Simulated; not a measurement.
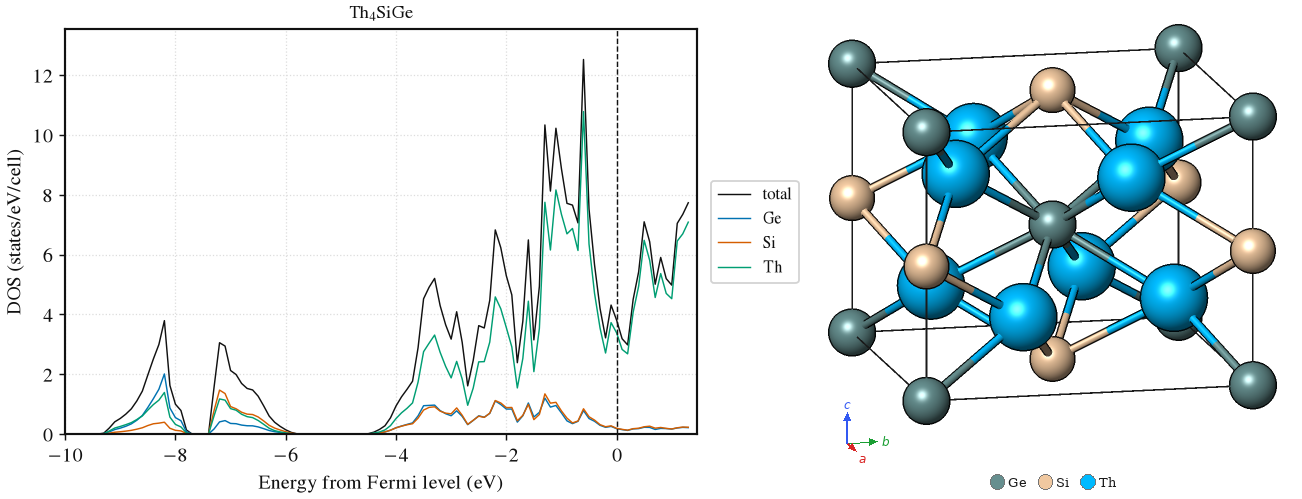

Density of states, beside the structure. Energies are counted from the Fermi level. The partial curves are projected on Löwdin-orthogonalised atomic shells.

The input:

```
crystal:
  lattice:
    - [-3.6881534576, 3.6881534576, 3.0273730592]
    - [3.6881534576, -3.6881534576, 3.0273730592]
    - [3.6881534576, 3.6881534576, -3.0273730592]
  atoms:
    - { symbol: Ge, position: [0.0, 0.0, 0.0] }
    - { symbol: Si, position: [0.5, 0.5, 0.0] }
    - { symbol: Th, position: [0.915618856, 0.415618856, 0.831237712] }
    - { symbol: Th, position: [0.584381144, 0.084381144, 0.168762288] }
    - { symbol: Th, position: [0.084381144, 0.915618856, 0.5] }
    - { symbol: Th, position: [0.415618856, 0.584381144, 0.5] }
basis:
  ecutwfc: 420
  ecutrho_ratio: 4
kpoints:
  mp_grid: { grid: [6, 6, 6] }
hamiltonian:
  xc: pbesol
  hubbard:
    sites: [{ species: Th, l: f, u_eff: self-consistent }]
    lr: { qmesh: [2, 2, 2], max_cycles: 8 }
scf:
  occupations: { method: gaussian, width: 0.05 }
output:
  forces: true
  stress: true
  eigenvalues: true
  populations: true
  hubbard: { sites: [{ species: Th, l: f }] }
  dos: { projected: true, de: 0.02 }
  write_density: true
  write_potential: true
  elf: true
  volumetric_format: npy
```

Launched with:
```bash
dft run input.yaml --threads 8 --pin off --max-ram 12288MiB --backend cpu --events-out ev --progress --plain --runs-dir out
```

**Metal or insulator, and how many states lie at the Fermi level?**

It is a metal. The density of states at the Fermi level is about 3.5 per eV and cell (mean within 0.25 eV), or 0.58 per atom.

**What carries the states at the Fermi level?**

By projected weight, the states within 0.3 eV of the Fermi level are Th (90 %).

Spin-orbit coupling is left out, which matters for Th.

Time and hardware: the run behind this (6 atoms in its input) needed 9.1 min on 8 threads of Arm Neoverse V1, with a peak memory of 2.8 GiB. The host was shared, and the program was a development build.
